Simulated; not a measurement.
# C4H13BO: one molecule under many settings

Aim: run C4H13BO under a spread of inputs, and see what each costs and gives.

Program: an electronic-structure code, Gaussian basis. Level of theory: the settings change from run to run. These are calculated values, not measurements.

1 further run of the same task is left out (it didn't finish). Runs told in other sessions of the task aren't counted.

## (1) The geometry

The structure was relaxed beforehand with PBE0-D4 in a triple-zeta def2 set.

SMILES `C[OH+][B-](C)(C)C`, 19 atoms, charge 0, spin multiplicity 1.

Atoms are counted from 1 here; the program's logs count them from 0.

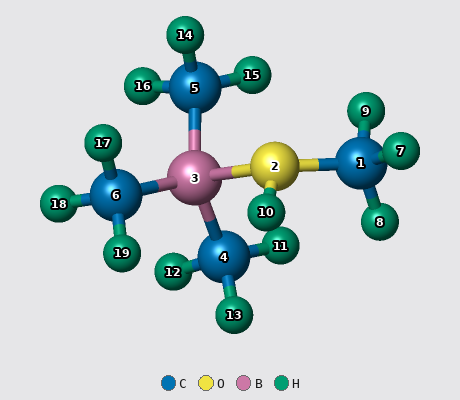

The structure; carbon blue, oxygen yellow, boron pink, hydrogen teal; atoms are numbered from 1 in the order of the file.

## (2) PBE0/aug-cc-pVTZ

Options: D4 dispersion.

The input, in.yaml:

```yaml
crystal:
  periodic: [false, false, false]
  atoms:
    - {symbol: C, position_ang: [1.251456, 1.208138, -1.380278]}
    - {symbol: O, position_ang: [0.832057, 1.022461, -0.029075]}
    - {symbol: B, position_ang: [-0.336649, -0.249932, 0.352301]}
    - {symbol: C, position_ang: [0.263848, -1.568723, -0.335371]}
    - {symbol: C, position_ang: [-1.693359, 0.315799, -0.275427]}
    - {symbol: C, position_ang: [-0.237542, -0.210462, 1.951538]}
    - {symbol: H, position_ang: [1.903779, 2.080402, -1.440337]}
    - {symbol: H, position_ang: [1.760180, 0.320973, -1.760584]}
    - {symbol: H, position_ang: [0.349892, 1.386660, -1.960775]}
    - {symbol: H, position_ang: [1.593020, 0.845382, 0.534536]}
    - {symbol: H, position_ang: [0.258297, -1.550983, -1.430959]}
    - {symbol: H, position_ang: [-0.359927, -2.422019, -0.045655]}
    - {symbol: H, position_ang: [1.281517, -1.817985, -0.007702]}
    - {symbol: H, position_ang: [-1.966484, 1.303133, 0.111285]}
    - {symbol: H, position_ang: [-1.697436, 0.367584, -1.370389]}
    - {symbol: H, position_ang: [-2.511787, -0.361981, -0.006987]}
    - {symbol: H, position_ang: [-0.525216, 0.756160, 2.378593]}
    - {symbol: H, position_ang: [-0.921964, -0.954789, 2.372603]}
    - {symbol: H, position_ang: [0.756300, -0.469840, 2.342694]}
basis:
  gaussian: {orbitals: aug-cc-pVTZ}
hamiltonian: {xc: {name: PBE0}, dispersion: d4}
```

Run with:

```sh
$ dft run in.yaml --threads 4 --pin off --events-out ev --progress --plain --max-ram 11315MiB
```

Output:

```text
Functional definition: PBE0
  name "PBE0"
  cite "Adamo & Barone, J. Chem. Phys. 110, 6158 (1999) doi:10.1063/1.478522"
  cite "Perdew, Burke & Ernzerhof, Phys. Rev. Lett. 77, 3865 (1996) doi:10.1103/PhysRevLett.77.3865"
  parent pbe
  parameter a = 0.25
  parameter kappa = 0.804
  parameter beta = 0.06672455060314922
  exchange = (1 - a)*pbe_x(kappa = kappa, mu = beta*pi^2/3) + a*exact_x
  correlation = pbe_c(beta = beta)
2074 factors; their error is unknown
mean field evaluation 1: about -7058.2979 eV, gradient 9.3e1 eV
mean field evaluation 2: about -7036.4803 eV, gradient 1.3e2 eV
mean field evaluation 4: about -7077.8254 eV, gradient 7.3e0 eV
mean field evaluation 8: about -7077.9366 eV, gradient 2.1e-1 eV
mean field evaluation 16: about -7077.8957 eV, gradient 3.7e-4 eV
mean field -7077.89568128 eV, -260.1078687170 hartree, gradient 4.8e-5 eV, S^2 0.000000; 0 other end points of the search recorded, 0 dependent functions left out
reference -7077.89574032 eV, -260.1078708867 hartree; 25, 25 occupied and 550, 550 virtual orbitals, 2074 factors
Total energy: -7078.22353240 eV, -260.1199170236 hartree
```

Run time: 19 s. Hardware: 4 threads of Arm Neoverse V1, shared host; peak memory 2.3 GiB.

## (3) PBE0-DH/6-31G

Options: atoms shaken by 0.08 Å.

The input, in.yaml:

```yaml
crystal:
  periodic: [false, false, false]
  atoms:
    - {symbol: C, position_ang: [1.320610, 1.380773, -1.503222]}
    - {symbol: O, position_ang: [0.734769, 0.924410, 0.075687]}
    - {symbol: B, position_ang: [-0.426777, -0.401295, 0.429870]}
    - {symbol: C, position_ang: [0.166061, -1.621837, -0.239232]}
    - {symbol: C, position_ang: [-1.677217, 0.259229, -0.108308]}
    - {symbol: C, position_ang: [-0.119852, -0.179588, 1.950469]}
    - {symbol: H, position_ang: [1.882412, 2.017765, -1.413672]}
    - {symbol: H, position_ang: [1.719042, 0.381304, -1.749134]}
    - {symbol: H, position_ang: [0.399956, 1.486519, -1.959661]}
    - {symbol: H, position_ang: [1.541445, 0.850761, 0.409488]}
    - {symbol: H, position_ang: [0.151945, -1.602244, -1.497359]}
    - {symbol: H, position_ang: [-0.429230, -2.471629, 0.033070]}
    - {symbol: H, position_ang: [1.385718, -1.656334, -0.009352]}
    - {symbol: H, position_ang: [-1.827782, 1.263043, 0.104931]}
    - {symbol: H, position_ang: [-1.708203, 0.441502, -1.299898]}
    - {symbol: H, position_ang: [-2.633647, -0.492650, 0.007412]}
    - {symbol: H, position_ang: [-0.502669, 0.719807, 2.264656]}
    - {symbol: H, position_ang: [-0.912038, -0.972746, 2.232753]}
    - {symbol: H, position_ang: [0.661022, -0.496630, 2.532709]}
basis:
  gaussian: {orbitals: 6-31G}
hamiltonian: {xc: {name: PBE0-DH}}
```

Launched as before.

Output (excerpt; [...] marks lines left out):

```text
Functional definition: PBE0-DH
  name "PBE0-DH"
  cite "Brémond & Adamo, J. Chem. Phys. 135, 024106 (2011) doi:10.1063/1.3604569"
  cite "Perdew, Burke & Ernzerhof, Phys. Rev. Lett. 77, 3865 (1996) doi:10.1103/PhysRevLett.77.3865"
[...]
1125 factors; integrals over basis functions are off by at most 2.9e-4 eV
[...]
mean field -7063.85100565 eV, -259.5917364073 hartree, gradient 4.4e-6 eV, S^2 0.000000; 0 other end points of the search recorded, 0 dependent functions left out
6 core orbitals not correlated: weight in the atoms' cores, before any rotation towards them, 1.000 or more for the frozen orbitals, at most 0.000 for the correlated occupied ones
reference -7063.85101917 eV, -259.5917369044 hartree; 19, 19 occupied and 55, 55 virtual orbitals, 1125 factors
second order -19.51909719 eV of doubles, -0.00000000 eV of singles
Total energy: -7066.29090632 eV, -259.6814011033 hartree
```

It took 1.8 s on 4 threads of Arm Neoverse V1, shared host.

## (4) MP2/aug-cc-pVDZ

Set apart from the defaults: atoms shaken by 0.08 Å, high accuracy.

The input, in.yaml:

```yaml
crystal:
  periodic: [false, false, false]
  atoms:
    - {symbol: C, position_ang: [1.251189, 1.170102, -1.254452]}
    - {symbol: O, position_ang: [0.842522, 0.974545, -0.131272]}
    - {symbol: B, position_ang: [-0.326453, -0.264348, 0.225906]}
    - {symbol: C, position_ang: [0.238958, -1.531016, -0.321939]}
    - {symbol: C, position_ang: [-1.724380, 0.227353, -0.295233]}
    - {symbol: C, position_ang: [-0.301448, -0.345388, 2.033914]}
    - {symbol: H, position_ang: [1.920090, 2.021676, -1.494654]}
    - {symbol: H, position_ang: [1.847093, 0.464639, -1.670751]}
    - {symbol: H, position_ang: [0.354325, 1.475187, -2.052314]}
    - {symbol: H, position_ang: [1.597796, 0.874420, 0.472763]}
    - {symbol: H, position_ang: [0.291252, -1.406837, -1.233313]}
    - {symbol: H, position_ang: [-0.154472, -2.551129, 0.006094]}
    - {symbol: H, position_ang: [1.207042, -1.704449, -0.091647]}
    - {symbol: H, position_ang: [-1.990796, 1.376086, 0.203591]}
    - {symbol: H, position_ang: [-1.576575, 0.198495, -1.406006]}
    - {symbol: H, position_ang: [-2.664691, -0.283882, -0.021905]}
    - {symbol: H, position_ang: [-0.570566, 0.855484, 2.373596]}
    - {symbol: H, position_ang: [-0.857946, -1.040410, 2.284039]}
    - {symbol: H, position_ang: [0.804238, -0.662885, 2.457370]}
basis:
  gaussian: {orbitals: aug-cc-pVDZ}
hamiltonian: {xc: {name: HF}}
correlation: {method: mp2}
accuracy: high
output: {forces: true}
```

Same command.

Output (excerpt; [...] marks lines left out):

```text
Functional definition: HF
  name "HF"
  cite "Fock, Z. Phys. 61, 126 (1930) doi:10.1007/BF01340294"
  parent pbe
[...]
4979 factors; integrals over basis functions are off by at most 3.5e-9 eV
[...]
mean field -7031.33287091 eV, -258.3967169973 hartree, gradient 1.0e-8 eV, S^2 0.000000; 0 other end points of the search recorded, 0 dependent functions left out
6 core orbitals not correlated: weight in the atoms' cores, before any rotation towards them, 1.000 or more for the frozen orbitals, at most 0.000 for the correlated occupied ones
reference -7031.33287091 eV, -258.3967169973 hartree; 19, 19 occupied and 230, 230 virtual orbitals, 4979 factors
second order -25.20194828 eV of doubles, -0.00000000 eV of singles
[...]
Total energy: -7056.53481919 eV, -259.3228715141 hartree
Atom 0 at     1.251189     1.170102    -1.254452 Å, force     0.606576     5.809756   -14.367191 eV/Å
[...]
Atom 9 at     1.597796     0.874420     0.472763 Å, force    -0.504404    -0.203781     0.631852 eV/Å
Atom 10 at     0.291252    -1.406837    -1.233313 Å, force    -0.050173     0.259175   -10.797649 eV/Å
Atom 11 at    -0.154472    -2.551129     0.006094 Å, force    -0.488195     1.425905    -0.646151 eV/Å
Atom 12 at     1.207042    -1.704449    -0.091647 Å, force     4.271785    -0.229963     1.466239 eV/Å
Atom 13 at    -1.990796     1.376086     0.203591 Å, force     0.909192    -2.773235    -1.939157 eV/Å
Atom 14 at    -1.576575     0.198495    -1.406006 Å, force    -0.943553     0.694488     0.222726 eV/Å
Atom 15 at    -2.664691    -0.283882    -0.021905 Å, force     0.525074    -0.586524    -0.048298 eV/Å
Atom 16 at    -0.570566     0.855484     2.373596 Å, force     0.515708    -3.686046    -0.253982 eV/Å
Atom 17 at    -0.857946    -1.040410     2.284039 Å, force    -6.690092    -7.030864     3.070381 eV/Å
Atom 18 at     0.804238    -0.662885     2.457370 Å, force    -2.328130     1.041992    -0.888568 eV/Å
Dipole moment:     0.701468     0.302224    -0.379221 e Å
```

Wall time 55 s (4 threads of Arm Neoverse V1, shared host); peak memory 2.3 GiB.

Largest force 15.509 eV/Å, dipole 4.10 D.

## (5) RPBE/cc-pVDZ

Options: atoms shaken by 0.08 Å, D3(BJ) dispersion.

The input, in.yaml:

```yaml
crystal:
  periodic: [false, false, false]
  atoms:
    - {symbol: C, position_ang: [1.298581, 1.169114, -1.387828]}
    - {symbol: O, position_ang: [0.929861, 0.943259, 0.009986]}
    - {symbol: B, position_ang: [-0.254493, -0.176595, 0.438445]}
    - {symbol: C, position_ang: [0.114264, -1.514651, -0.359211]}
    - {symbol: C, position_ang: [-1.623735, 0.298452, -0.325163]}
    - {symbol: C, position_ang: [-0.215290, -0.224326, 1.770370]}
    - {symbol: H, position_ang: [1.973266, 1.922671, -1.447557]}
    - {symbol: H, position_ang: [1.977221, 0.264492, -1.747362]}
    - {symbol: H, position_ang: [0.297105, 1.363753, -2.017366]}
    - {symbol: H, position_ang: [1.639940, 0.747929, 0.404470]}
    - {symbol: H, position_ang: [0.229345, -1.608686, -1.276465]}
    - {symbol: H, position_ang: [-0.299809, -2.457445, 0.002884]}
    - {symbol: H, position_ang: [1.214578, -1.765362, 0.132059]}
    - {symbol: H, position_ang: [-2.047149, 1.166447, 0.129448]}
    - {symbol: H, position_ang: [-1.665911, 0.302031, -1.419098]}
    - {symbol: H, position_ang: [-2.638412, -0.227792, -0.030057]}
    - {symbol: H, position_ang: [-0.452621, 0.833620, 2.392376]}
    - {symbol: H, position_ang: [-0.759755, -0.828330, 2.555320]}
    - {symbol: H, position_ang: [0.814921, -0.582669, 2.454931]}
basis:
  gaussian: {orbitals: cc-pVDZ}
hamiltonian: {xc: {name: RPBE}, dispersion: d3bj}
output: {forces: true}
```

Same command.

Output (excerpt; [...] marks lines left out):

```text
Functional definition: RPBE
  name "RPBE"
  cite "Hammer, Hansen & Nørskov, Phys. Rev. B 59, 7413 (1999) doi:10.1103/PhysRevB.59.7413"
  cite "Perdew, Burke & Ernzerhof, Phys. Rev. Lett. 77, 3865 (1996) doi:10.1103/PhysRevLett.77.3865"
[...]
1763 factors; their error is unknown
[...]
mean field -7078.93111152 eV, -260.1459200766 hartree, gradient 2.3e-5 eV, S^2 0.000000; 0 other end points of the search recorded, 0 dependent functions left out
[...]
reference -7078.93114982 eV, -260.1459214839 hartree; 25, 25 occupied and 124, 124 virtual orbitals, 1763 factors
Total energy: -7080.66105574 eV, -260.2094943541 hartree
Atom 0 at     1.298581     1.169114    -1.387828 Å, force    -2.607280    -4.169141    -1.350357 eV/Å
Atom 1 at     0.929861     0.943259     0.009986 Å, force    -9.100273     3.530353    -6.076128 eV/Å
[...]
Atom 9 at     1.639940     0.747929     0.404470 Å, force     9.462431    -2.804625     5.703690 eV/Å
Atom 10 at     0.229345    -1.608686    -1.276465 Å, force     0.970752    -0.376809    -9.751513 eV/Å
Atom 11 at    -0.299809    -2.457445     0.002884 Å, force    -1.070199    -0.202813     0.343312 eV/Å
Atom 12 at     1.214578    -1.765362     0.132059 Å, force    -1.340863     0.348773    -1.248908 eV/Å
Atom 13 at    -2.047149     1.166447     0.129448 Å, force     0.020543     2.463088    -0.001360 eV/Å
Atom 14 at    -1.665911     0.302031    -1.419098 Å, force     0.185983     0.278307    -0.388289 eV/Å
Atom 15 at    -2.638412    -0.227792    -0.030057 Å, force     1.854580    -0.653098    -0.382137 eV/Å
Atom 16 at    -0.452621     0.833620     2.392376 Å, force     0.642223    -1.737407    -1.589881 eV/Å
Atom 17 at    -0.759755    -0.828330     2.555320 Å, force    -0.800617    -0.272871    -1.552080 eV/Å
Atom 18 at     0.814921    -0.582669     2.454931 Å, force    -1.342955     1.039509    -2.222408 eV/Å
Dipole moment:     0.655430     0.420371    -0.289572 e Å
```

Run time: 2.3 s. Hardware: 4 threads of Arm Neoverse V1, shared host.

Largest force 16.329 eV/Å, dipole 3.99 D.

## (6) PBE/aug-pcseg-2

Set apart from the defaults: D3(BJ) dispersion.

The input, in.yaml:

```yaml
crystal:
  periodic: [false, false, false]
  atoms:
    - {symbol: C, position_ang: [1.251456, 1.208138, -1.380278]}
    - {symbol: O, position_ang: [0.832057, 1.022461, -0.029075]}
    - {symbol: B, position_ang: [-0.336649, -0.249932, 0.352301]}
    - {symbol: C, position_ang: [0.263848, -1.568723, -0.335371]}
    - {symbol: C, position_ang: [-1.693359, 0.315799, -0.275427]}
    - {symbol: C, position_ang: [-0.237542, -0.210462, 1.951538]}
    - {symbol: H, position_ang: [1.903779, 2.080402, -1.440337]}
    - {symbol: H, position_ang: [1.760180, 0.320973, -1.760584]}
    - {symbol: H, position_ang: [0.349892, 1.386660, -1.960775]}
    - {symbol: H, position_ang: [1.593020, 0.845382, 0.534536]}
    - {symbol: H, position_ang: [0.258297, -1.550983, -1.430959]}
    - {symbol: H, position_ang: [-0.359927, -2.422019, -0.045655]}
    - {symbol: H, position_ang: [1.281517, -1.817985, -0.007702]}
    - {symbol: H, position_ang: [-1.966484, 1.303133, 0.111285]}
    - {symbol: H, position_ang: [-1.697436, 0.367584, -1.370389]}
    - {symbol: H, position_ang: [-2.511787, -0.361981, -0.006987]}
    - {symbol: H, position_ang: [-0.525216, 0.756160, 2.378593]}
    - {symbol: H, position_ang: [-0.921964, -0.954789, 2.372603]}
    - {symbol: H, position_ang: [0.756300, -0.469840, 2.342694]}
basis:
  gaussian: {orbitals: aug-pcseg-2}
hamiltonian: {xc: {name: PBE}, dispersion: d3bj}
output: {forces: true}
```

The command is unchanged.

Output (excerpt; [...] marks lines left out):

```text
Functional definition: PBE
  name "PBE"
  cite "Perdew, Burke & Ernzerhof, Phys. Rev. Lett. 77, 3865 (1996) doi:10.1103/PhysRevLett.77.3865"
  parent pbe
[...]
2008 factors; their error is unknown
[...]
mean field -7076.92715994 eV, -260.0722762142 hartree, gradient 2.5e-5 eV, S^2 0.000000; 0 other end points of the search recorded, 0 dependent functions left out
[...]
reference -7076.92725004 eV, -260.0722795255 hartree; 25, 25 occupied and 550, 550 virtual orbitals, 2008 factors
Total energy: -7077.33726835 eV, -260.0873474204 hartree
Atom 0 at     1.251456     1.208138    -1.380278 Å, force     0.128186     0.041749    -0.291732 eV/Å
Atom 1 at     0.832057     1.022461    -0.029075 Å, force    -0.398323     0.182772     0.223118 eV/Å
Atom 2 at    -0.336649    -0.249932     0.352301 Å, force    -0.046859    -0.081149     0.010932 eV/Å
[...]
Atom 9 at     1.593020     0.845382     0.534536 Å, force     0.345922    -0.097181     0.269557 eV/Å
Atom 10 at     0.258297    -1.550983    -1.430959 Å, force     0.000041    -0.005703    -0.205354 eV/Å
Atom 11 at    -0.359927    -2.422019    -0.045655 Å, force    -0.109685    -0.164871     0.046867 eV/Å
Atom 12 at     1.281517    -1.817985    -0.007702 Å, force     0.187013    -0.050397     0.060813 eV/Å
Atom 13 at    -1.966484     1.303133     0.111285 Å, force    -0.060392     0.183860     0.071906 eV/Å
Atom 14 at    -1.697436     0.367584    -1.370389 Å, force    -0.008968     0.009604    -0.206386 eV/Å
Atom 15 at    -2.511787    -0.361981    -0.006987 Å, force    -0.152162    -0.119751     0.044692 eV/Å
Atom 16 at    -0.525216     0.756160     2.378593 Å, force    -0.059094     0.177357     0.090922 eV/Å
Atom 17 at    -0.921964    -0.954789     2.372603 Å, force    -0.121619    -0.136683     0.082902 eV/Å
Atom 18 at     0.756300    -0.469840     2.342694 Å, force     0.185051    -0.052105     0.076332 eV/Å
Dipole moment:     0.618867     0.354473    -0.278350 e Å
```

Run time: 15 s. Hardware: 4 threads of Arm Neoverse V1, shared host; peak memory 1.2 GiB.

Largest force 0.492 eV/Å, dipole 3.68 D.

## (7) r2SCANh/def2-mTZVP

Options: charge +1, multiplicity 2, coordinates scaled by 1.05, D3(BJ) dispersion.

The input, in.yaml:

```yaml
crystal:
  periodic: [false, false, false]
  atoms:
    - {symbol: C, position_ang: [1.314029, 1.268545, -1.449292]}
    - {symbol: O, position_ang: [0.873660, 1.073584, -0.030528]}
    - {symbol: B, position_ang: [-0.353482, -0.262429, 0.369916]}
    - {symbol: C, position_ang: [0.277040, -1.647159, -0.352140]}
    - {symbol: C, position_ang: [-1.778026, 0.331589, -0.289199]}
    - {symbol: C, position_ang: [-0.249419, -0.220985, 2.049115]}
    - {symbol: H, position_ang: [1.998968, 2.184422, -1.512354]}
    - {symbol: H, position_ang: [1.848189, 0.337022, -1.848614]}
    - {symbol: H, position_ang: [0.367386, 1.455993, -2.058813]}
    - {symbol: H, position_ang: [1.672671, 0.887651, 0.561263]}
    - {symbol: H, position_ang: [0.271211, -1.628532, -1.502507]}
    - {symbol: H, position_ang: [-0.377923, -2.543120, -0.047938]}
    - {symbol: H, position_ang: [1.345593, -1.908884, -0.008088]}
    - {symbol: H, position_ang: [-2.064808, 1.368290, 0.116850]}
    - {symbol: H, position_ang: [-1.782308, 0.385963, -1.438909]}
    - {symbol: H, position_ang: [-2.637377, -0.380080, -0.007336]}
    - {symbol: H, position_ang: [-0.551477, 0.793968, 2.497522]}
    - {symbol: H, position_ang: [-0.968063, -1.002528, 2.491233]}
    - {symbol: H, position_ang: [0.794115, -0.493332, 2.459828]}
basis:
  gaussian: {orbitals: def2-mTZVP}
total_charge: 1
magnetization: {spin_polarized: true, initial_magnetization: 1}
hamiltonian: {xc: {name: r2SCANh}, dispersion: d3bj}
output: {forces: true}
```

The command is unchanged.

Output (excerpt; [...] marks lines left out):

```text
Warning: the engine holds no damping parameters fitted to this dispersion correction and functional, so the run takes those fitted to r2scanh beside the three-body term, which d3bj leaves out (hamiltonian.dispersion, under Limitations)
Functional definition: r2SCANh
  name "r2SCANh"
  cite "Bursch, Neugebauer, Ehlert & Grimme, J. Chem. Phys. 156, 134105 (2022) doi:10.1063/5.0086040"
  cite "Furness, Kaplan, Ning, Perdew & Sun, J. Phys. Chem. Lett. 11, 8208 (2020) doi:10.1021/acs.jpclett.0c02405"
  cite "Furness, Kaplan, Ning, Perdew & Sun, J. Phys. Chem. Lett. 11, 9248 (2020) doi:10.1021/acs.jpclett.0c03077"
  parent r2scan
[...]
1561 factors; integrals over basis functions are off by at most 1.1e-3 eV
[...]
mean field -7070.98674460 eV, -259.8539699771 hartree, gradient 1.3e-5 eV, S^2 0.755672; 4 other end points of the search recorded, 0 dependent functions left out
[...]
reference -7070.98676030 eV, -259.8539705542 hartree; 25, 24 occupied and 133, 134 virtual orbitals, 1561 factors
[...]
Atom 8 at     0.367386     1.455993    -2.058813 Å, force     1.368003    -0.251880     1.037949 eV/Å
Atom 9 at     1.672671     0.887651     0.561263 Å, force    -1.305133     0.512011    -1.157057 eV/Å
Atom 10 at     0.271211    -1.628532    -1.502507 Å, force    -0.248583     0.628239     1.735674 eV/Å
Atom 11 at    -0.377923    -2.543120    -0.047938 Å, force     0.624510     1.646504    -0.149216 eV/Å
Atom 12 at     1.345593    -1.908884    -0.008088 Å, force    -1.596079     1.016717    -0.101735 eV/Å
Atom 13 at    -2.064808     1.368290     0.116850 Å, force     1.040776    -1.262708    -0.294928 eV/Å
Atom 14 at    -1.782308     0.385963    -1.438909 Å, force    -0.134714     0.001229     1.724629 eV/Å
Atom 15 at    -2.637377    -0.380080    -0.007336 Å, force     1.390550     0.818610    -0.378165 eV/Å
Atom 16 at    -0.551477     0.793968     2.497522 Å, force     0.454647    -1.078306    -1.097461 eV/Å
Atom 17 at    -0.968063    -1.002528     2.491233 Å, force     1.047405     1.033399    -0.745456 eV/Å
Atom 18 at     0.794115    -0.493332     2.459828 Å, force    -1.586824     0.458199    -0.443852 eV/Å
Dipole moment:     0.358382    -0.141845    -0.162067 e Å
```

Wall time 24 s (4 threads of Arm Neoverse V1, shared host); peak memory 0.7 GiB.

Largest force 4.503 eV/Å, ⟨S²⟩ 0.756.

(Part 1 of 2 ends here.)
